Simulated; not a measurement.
# SrTiO3 (I4/mcm): spin-orbit coupling beyond the local functionals

Aim: the spin-orbit change of the gap of SrTiO3 (I4/mcm).

Program: an electronic-structure code. Level of theory: density functionals with and without spin-orbit coupling, plane waves, PAW. Results are calculated unless marked as measured.

In doubt: the elements are of a kind flagged for part-filled d or f shells, though by formal charges that shell is empty here, so the flag may not apply.

### 1. Starting point

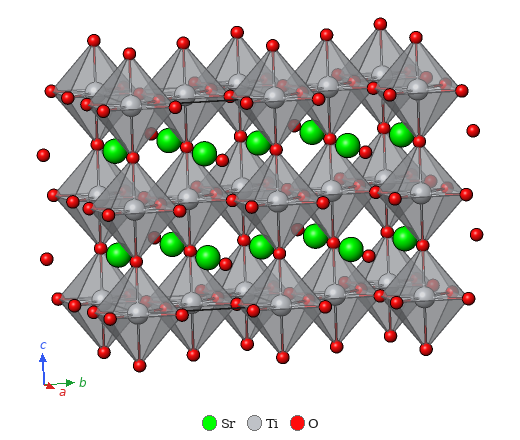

The cell as given, slightly off an axis (strontium green, titanium light grey, oxygen red). 1×2×1 cells are drawn. This picture shows the conventional cell, with its axes. Some periodic images of atoms are drawn too.

The cell and positions come from the Crystallography Open Database and are kept as given unless a step says otherwise. The default PAW set here is soft_2. Its files were made with PBE.

### 2. HSE06, 4×4×4 mesh

This step: DFT, HSE06, plane waves, PAW.

input.yaml reads:

```yaml
crystal:
  lattice:
    - [-2.7555, 2.7555, 3.898]
    - [2.7555, -2.7555, 3.898]
    - [2.7555, 2.7555, -3.898]
  atoms:
    - { symbol: Sr, position: [0.75, 0.25, 0.5] }
    - { symbol: Sr, position: [0.25, 0.75, 0.5] }
    - { symbol: Ti, position: [0.0, 0.0, 0.0] }
    - { symbol: Ti, position: [0.5, 0.5, 0.0] }
    - { symbol: O, position: [0.25, 0.25, 0.0] }
    - { symbol: O, position: [0.75, 0.75, 0.0] }
    - { symbol: O, position: [0.7451, 0.2451, 0.9902] }
    - { symbol: O, position: [0.2451, 0.2549, 0.5] }
    - { symbol: O, position: [0.2549, 0.7549, 0.0098] }
    - { symbol: O, position: [0.7549, 0.7451, 0.5] }
kpoints:
  mp_grid: { grid: [4, 4, 4] }
  band_path:
    path:
      - [0.0, 0.0, 0.0]
      - [0.0, 0.0, 0.5]
      - [0.25, 0.25, 0.25]
      - [0.0, 0.5, 0.0]
      - [0.5, 0.5, -0.5]
      - [0.37492725, 0.62507275, -0.37492725]
      - [-0.37492725, 0.37492725, 0.37492725]
      - [-0.24985449, 0.24985449, 0.5]
    npoints: 1
hamiltonian:
  xc: hse06
scf:
  occupations: { method: fixed }
  n_extra_bands: 7
output:
  eigenvalues: true
  write_density: true
  write_potential: true
  elf: true
  volumetric_format: npy
```

The run is started by

```
> dft run input.yaml --threads 3 --pin off --max-ram 92160MiB --backend cuda --events-out ev --progress --plain --runs-dir out --devices 1 --max-vram 13GiB
```

Numbers of over 12 decimals in the logs are rounded to 6 here.

The program printed:

```text
scf.n_extra_bands = 7 over 40 filled bands (N_el = 80.0): the run solves 47 bands
GPUs: using 1 of 1 available (devices: 1).
Engine: dft, x86_64-unknown-linux-gnu
Pseudopotentials: kind: paw
Pseudopotential: Sr, paw, valence charge 10, recommended cutoff 420 eV (normal), Sr.paw
Pseudopotential: Ti, paw, valence charge 12, recommended cutoff 420 eV (normal), Ti.paw
Pseudopotential: O, paw, valence charge 6, recommended cutoff 420 eV (normal), O.paw
Functional definition: HSE06
  parameter a = 0.25
  parameter omega = 0.11/bohr
  exchange = pbe_x - a*pbe_x_sr(omega) + a*exact_x_sr(omega)
  correlation = pbe_c
davidson cushion auto → on  (no smearing: the cushion is to keep the highest requested band from converging to the state above it; pin scf.eigensolver.cushion to override)
device memory: the entry about to start is reckoned to put 2.5 GiB on a device that reports 25.9 GiB free (of which the cap on the GPU budget leaves the run 13.0 GiB)
GPU FFT provider: cuFFT
GPU libraries: cuBLAS 13.8.2, cuFFT 12.4.0, cuSOLVER 12.3.4
Crystal: 10 atoms, lattice volume = 118.387 Å³
Basis set: ecut = 420 eV, 2277 PW (Γ)
Bands: 47, of which v1, the nominal top of the filled ones, is band 40 counted from 1 (39 counted from 0)
Symmetry: 16 space group operations
Space group: I4/mcm (ITA 140), of the structure as read, at distance tolerance 4.9e-5 Å
k-points: 13 of 64
Non-local potential: Sr, projectors of the file, l = 0: 3, l = 1: 2, l = 2: 2
Non-local potential: Ti, projectors of the file, l = 0: 3, l = 1: 2, l = 2: 3, l = 3: 1
Non-local potential: O, projectors of the file, l = 0: 2, l = 1: 2, l = 2: 1
PAW form: soft (Blöchl's): semilocal exchange-correlation on the pseudo side does not see the compensation charge
PAW frozen core: Sr, regenerated for the run's functional, and the local potential with it (the file was generated under x = pbe(κ = 0.804, μ = 0.219515), c = pbe(β = 0.066725))
PAW frozen core: Ti, regenerated for the run's functional, and the local potential with it (the file was generated under x = pbe(κ = 0.804, μ = 0.219515), c = pbe(β = 0.066725))
PAW frozen core: O, regenerated for the run's functional, and the local potential with it (the file was generated under x = pbe(κ = 0.804, μ = 0.219515), c = pbe(β = 0.066725))
PAW one-centre angular grid: Sr, 110 points (default); XC on 64 Gauss nodes
PAW one-centre angular grid: Ti, 590 points (default); XC on 64 Gauss nodes
PAW one-centre angular grid: O, 110 points (default); XC on 96 Gauss nodes
Initial density: superposition of atomic densities (neutral atoms: chi_scale 0, normalization atom), corrected by the library's trained network
Initial wavefunctions: pseudopotential atomic-orbital guess
GPU buffer pool allocated for 64000 grid points (all kernels)
[...]
Frozen-core exchange: fock
SCF iter   1: F=—  HF=-15512.397848 eV  |F-HF|=—  |Δ(HF+E_count)|=         —  Δρ=1.10e-4  dr2=1.18e-5  ethr=1.18e-6  ⟨swp⟩=3.2  Hψ=1469  notcnv=0
preconditioner: auto → none  [insulator: Δε(μ)=3.363 eV  Ē_g=13.582 eV  n_scr=26 (ndim 8)  ℏωp=26.4 eV  f_vac=0.001]
iter 2 solved again at ethr=6.20e-10 eV; its pass at ethr=1.38e-8 eV (dr2=4.96e-7 eV) is discarded
SCF iter   2: F=—  HF=-15512.397846 eV  |F-HF|=—  |Δ(HF+E_count)|=   1.68e-6  Δρ=3.27e-5  dr2=8.76e-7  ethr=6.20e-10  ⟨swp⟩=3.5  Hψ=3257  notcnv=0
SCF iter   3: F=—  HF=-15512.397851 eV  |F-HF|=—  |Δ(HF+E_count)|=   4.57e-6  Δρ=2.06e-5  dr2=3.12e-7  ethr=6.20e-10  ⟨swp⟩=5.0  Hψ=2034  notcnv=0
SCF iter   4: F=—  HF=-15512.397851 eV  |F-HF|=—  |Δ(HF+E_count)|=   6.02e-8  Δρ=1.33e-5  dr2=1.96e-7  ethr=3.79e-10  ⟨swp⟩=4.0  Hψ=1951  notcnv=0
SCF iter   5: F=-15512.397851 eV  HF=-15512.397851 eV  |F-HF|=6.80e-9  |Δ(HF+E_count)|=   4.89e-8  Δρ=3.55e-6  dr2=2.55e-8  ethr=2.34e-10  ⟨swp⟩=3.2  Hψ=1512  notcnv=0
SCF 3 converged in 5 iterations: F = -15512.397851 eV  dr2 = 2.55e-8
hybrid outer 2: dexx = +5.137e-6 eV, tail = 1.14e-7 eV, Δε = 3.70e-3 eV (about 1.06e-4 eV left of the loop's levels)
device memory: the entry about to start is reckoned to put 0.9 GiB on a device that reports 32.5 GiB free (of which the cap on the GPU budget leaves the run 13.0 GiB)
NSCF: frozen V_eff on 8 k-points
hybrid SCF converged: 2 outer / 11 inner (+3 warm-up), last move |dexx| = 5.14e-6 eV, tail = 1.14e-7 eV
Stability not checked: this state was not tested for a lower state beside it, because the functional holds exact exchange (a hybrid, or Hartree-Fock), whose exchange loop this test does not read (fock_operator; see scf.lower_state_search)
Free energy (F): -15512.397851 eV
Frozen-core exchange: fock
Harris-Foulkes:  -15512.397851 eV  (|F-HF|=6.80e-9)
Internal energy: -15512.397851 eV  (E = F + TS)
E sigma→0 (E₀):  -15512.397851 eV
Fermi energy:    9.047695 eV
--- Per-component energies (eV) ---
  E_band       = -575.833284
  E_kinetic    = 2102.194093
  E_local      = -4727.247167  (includes V_loc(G=0)·N_el)
  E_nonlocal   = 681.821024
  E_hartree    = 1650.022890
  E_xc         = -797.025377
  E_vxc        = -913.014728  (∫ρ·V_xc dr)
  E_exx        = -243.679313  (= α·E_x^exact, valence–valence)
  E_paw        = -8382.787613  (= ΣΔE_a)
  E_vpaw       = -532.284966  (= ΣTr[D̂ρ^β])
  E_aug_tail   = 0.015117  (compensation charges beyond the density's cutoff)
  E_ewald      = -5794.463639
  E_core_change = -1.247866  (= ΣΔE_core)
  E_smearing   = -0.000000  (= −TS)
  E_closure    = -0.000000  (closes the sum)
  Σ components = -15512.397851   (vs F -15512.397851, Δ=-1.82e-12)
--- Band table (eV; the first three rows and the last of 13) ---
  k-point 0: bands = [... 36 lower, 8.6805, 9.0412, 9.0477, 9.0477, 12.4072, 12.4072, 12.4082, 14.8512, ... 3 higher]
  k-point 1: bands = [... 36 lower, 8.3352, 8.4163, 8.4164, 9.0048, 12.4982, 13.5425, 13.5437, 14.8397, ... 3 higher]
  k-point 2: bands = [... 36 lower, 7.3588, 8.2592, 8.2595, 8.9622, 12.5942, 14.5399, 14.5411, 14.5535, ... 3 higher]
  k-point 12: bands = [... 36 lower, 7.3532, 8.2618, 8.2618, 8.9609, 12.5958, 14.5228, 14.5228, 14.5800, ... 3 higher]
```

It took 49 s on 1 × NVIDIA H100 80GB HBM3 (shared by 6 runs) with 3 threads of AMD EPYC 7R13 (Zen 3), shared host; peak memory 1.4 GiB.

The column dr2 measures how far the density is from self-consistency, as an energy; F and HF (Harris–Foulkes) agree once it is small.

Numbers from this step:

* gap: 3.359 eV
* valence top at: Γ
* conduction bottom at: Γ
* least direct gap: 3.359 eV
* exact-exchange fraction: 0.25

The gap is direct, at Γ.

### 3. HSE06+SOC, 4×4×4 mesh

Spin-orbit coupling can split or shift the edges; a non-collinear run measures by how much.

This step: DFT, HSE06 with spin-orbit coupling, plane waves, PAW.

input.yaml, as its differences from that of step 2:

```diff
@@ -33,8 +33,7 @@
   occupations: { method: fixed }
-  n_extra_bands: 7
+  n_extra_bands: 14
+magnetization:
+  noncollinear: true
+  spin_orbit: true
 output:
   eigenvalues: true
-  write_density: true
-  write_potential: true
-  elf: true
-  volumetric_format: npy
```

The program printed:

```text
[...]
GPUs: using 1 of 1 available (devices: 1).
[...]
non-collinear run that drives no moment, with spin-orbit: no starting moment large enough to seed its density (crystal.atoms[].spin), no starting occupations that ask for one, no magnetisation constraint and no magnetic field, so the semilocal B_xc is pinned to zero
[...]
GPU FFT provider: cuFFT
GPU libraries: cuBLAS 13.8.2, cuFFT 12.4.0, cuSOLVER 12.3.4
Crystal: 10 atoms, lattice volume = 118.387 Å³
Basis set: ecut = 420 eV, 2277 PW (Γ)
Bands: 94, of which v1, the nominal top of the filled ones, is band 80 counted from 1 (79 counted from 0)
Symmetry: 16 space group operations + 16 with time reversal
[...]
k-points: 13 of 64
Projection manifold: j_resolved (fully-relativistic pseudo-atomic orbitals)
[...]
GPU buffer pool allocated for 64000 grid points (all kernels)
[...]
SCF iter   1: F=—  HF=-15510.295103 eV  |F-HF|=—  |Δ(HF+E_count)|=         —  Δρ=4.82e-2  dr2=2.53e0  dr2_m=0.00e0 (ungated)  ethr=1.00e-1  |M|=0.00e0 ∫|m|=0.00e0 μB  |m|>n=0.0e0 m-floor=0.0e0 τ_xc=0.0e0  β_m=0.30  ⟨swp⟩=3.2  Hψ=4509  notcnv=0
[...]
SCF iter   7: F=-15510.297141 eV  HF=-15510.297239 eV  |F-HF|=9.80e-5  |Δ(HF+E_count)|=   1.77e-5  Δρ=3.49e-4  dr2=1.23e-4  dr2_m=0.00e0 (ungated)  ethr=5.09e-7  |M|=0.00e0 ∫|m|=0.00e0 μB  |m|>n=0.0e0 m-floor=0.0e0 τ_xc=0.0e0  ⟨swp⟩=4.5  Hψ=3603  notcnv=0
SCF 1 stopped early in 7 iterations: F = -15510.297141 eV  dr2 = 1.23e-4
[...]
GPU FFT provider: cuFFT
GPU libraries: cuBLAS 13.8.2, cuFFT 12.4.0, cuSOLVER 12.3.4
Projection manifold: j_resolved (fully-relativistic pseudo-atomic orbitals)
[...]
GPU buffer pool allocated for 64000 grid points (all kernels)
[...]
Frozen-core exchange: fock
SCF iter   1: F=—  HF=-15510.699902 eV  |F-HF|=—  |Δ(HF+E_count)|=         —  Δρ=2.62e-2  dr2=1.20e0  dr2_m=0.00e0 (ungated)  ethr=1.53e-6  |M|=0.00e0 ∫|m|=0.00e0 μB  |m|>n=0.0e0 m-floor=0.0e0 τ_xc=0.0e0  β_m=0.30  ⟨swp⟩=8.4  Hψ=7081  notcnv=0
[...]
SCF iter   6: F=-15510.422412 eV  HF=-15510.422427 eV  |F-HF|=1.43e-5  |Δ(HF+E_count)|=   2.64e-4  Δρ=2.65e-4  dr2=4.85e-5  dr2_m=0.00e0 (ungated)  ethr=1.17e-6  |M|=0.00e0 ∫|m|=0.00e0 μB  |m|>n=0.0e0 m-floor=0.0e0 τ_xc=0.0e0  ⟨swp⟩=3.1  Hψ=2931  notcnv=0
SCF 2 stopped early in 6 iterations: F = -15510.422412 eV  dr2 = 4.85e-5
[...]
hybrid outer 1: dexx = +6.383e-2 eV, tail = 2.75e-4 eV
GPU FFT provider: cuFFT
GPU libraries: cuBLAS 13.8.2, cuFFT 12.4.0, cuSOLVER 12.3.4
Projection manifold: j_resolved (fully-relativistic pseudo-atomic orbitals)
GPU buffer pool allocated for 64000 grid points (all kernels)
[...]
Frozen-core exchange: fock
SCF iter   1: F=—  HF=-15510.421016 eV  |F-HF|=—  |Δ(HF+E_count)|=         —  Δρ=1.95e-4  dr2=2.99e-5  dr2_m=0.00e0 (ungated)  ethr=1.72e-6  |M|=0.00e0 ∫|m|=0.00e0 μB  |m|>n=0.0e0 m-floor=0.0e0 τ_xc=0.0e0  β_m=0.30  ⟨swp⟩=3.1  Hψ=2859  notcnv=0
[...]
SCF iter   5: F=-15510.421021 eV  HF=-15510.421021 eV  |F-HF|=4.84e-9  |Δ(HF+E_count)|=   1.96e-7  Δρ=4.59e-6  dr2=2.86e-8  dr2_m=0.00e0 (ungated)  ethr=1.10e-11  |M|=0.00e0 ∫|m|=0.00e0 μB  |m|>n=0.0e0 m-floor=0.0e0 τ_xc=0.0e0  ⟨swp⟩=4.1  Hψ=6489  notcnv=0
SCF 3 converged in 5 iterations: F = -15510.421021 eV  dr2 = 2.86e-8
[...]
NSCF: frozen V_eff on 8 k-points
[...]
Magnetization: |M| = 0.0000 μB,  M = (+0.0000, +0.0000, +0.0000) μB
Absolute magnetization: 0.0000 μB (∫|m|)
  site 0: m = (+0.0000, +0.0000, +0.0000) μB, |m| = 0.0000 μB  (R = 1.13 Å)
  site 1: m = (+0.0000, +0.0000, +0.0000) μB, |m| = 0.0000 μB  (R = 1.13 Å)
  site 2: m = (+0.0000, +0.0000, +0.0000) μB, |m| = 0.0000 μB  (R = 0.80 Å)
  site 3: m = (+0.0000, +0.0000, +0.0000) μB, |m| = 0.0000 μB  (R = 0.80 Å)
  site 4: m = (+0.0000, +0.0000, +0.0000) μB, |m| = 0.0000 μB  (R = 0.80 Å)
  site 5: m = (+0.0000, +0.0000, +0.0000) μB, |m| = 0.0000 μB  (R = 0.80 Å)
  site 6: m = (+0.0000, +0.0000, +0.0000) μB, |m| = 0.0000 μB  (R = 0.80 Å)
  site 7: m = (+0.0000, +0.0000, +0.0000) μB, |m| = 0.0000 μB  (R = 0.80 Å)
  site 8: m = (+0.0000, +0.0000, +0.0000) μB, |m| = 0.0000 μB  (R = 0.80 Å)
  site 9: m = (+0.0000, +0.0000, +0.0000) μB, |m| = 0.0000 μB  (R = 0.80 Å)
Free energy (F): -15510.421021 eV
Frozen-core exchange: fock
[...]
Internal energy: -15510.421021 eV  (E = F + TS)
E sigma→0 (E₀):  -15510.421021 eV
Fermi energy:    9.055163 eV
[...]
--- Band table (eV; the first three rows and the last of 13) ---
  k-point 0: bands = [... 76 lower, 9.0513, 9.0513, 9.0552, 9.0552, 12.3982, 12.3982, 12.3989, 12.3989, ... 10 higher]
  k-point 1: bands = [... 76 lower, 8.4403, 8.4403, 9.0052, 9.0052, 12.4983, 12.4983, 13.5324, 13.5324, ... 10 higher]
  k-point 2: bands = [... 76 lower, 8.2810, 8.2810, 8.9625, 8.9625, 12.5943, 12.5943, 14.5279, 14.5279, ... 10 higher]
  k-point 12: bands = [... 76 lower, 8.2834, 8.2834, 8.9613, 8.9613, 12.5959, 12.5959, 14.5113, 14.5113, ... 10 higher]
```

Wall time 2.4 min (1 × NVIDIA H100 80GB HBM3 (shared by 6 runs) with 3 threads); peak memory 2.8 GiB; 4.7 min of CPU time.

This step gave:

```
gap                     : 3.343 eV
valence top at          : Γ
conduction bottom at    : Γ
least direct gap        : 3.343 eV
exact-exchange fraction : 0.25
```

The gap stands −0.02 eV against HSE06.

### 4. Together

Times are wall times on 1 × NVIDIA H100 80GB HBM3 (shared by 6 runs) with 3 threads of AMD EPYC 7R13 (Zen 3), shared host, good to a factor of about two.

```csv
level,gap (eV),with coupling (eV),change (eV),time,with coupling
HSE06,3.36,3.34,−0.02,49 s,2.4 min
```

### 5. Results

* HSE06: 3.36 eV
* HSE06+SOC: 3.34 eV

What this shows: Spin-orbit coupling changes the gap by −0.02 eV and the least direct gap by −0.02 eV.

[Paths, hosts, dates, memory and timing lines, banners, echoed tables and standing remarks are left out of the program output.]

[Logs are printed without paths, hosts, clocks, repeated set-up lines and the standing remarks that a program may print on its own settings, such as how far it seeks lower states.]

[Runs of the session that timed out or met a known fault of the program may be left out.]

[Cells called generated may have been cut or substituted from an entry of the Crystallography Open Database or the Materials Project.]

[Hosts, paths, dates, database ids (printed as entryN), source tags and the programs' standing remarks are cut or masked in the printed files.]
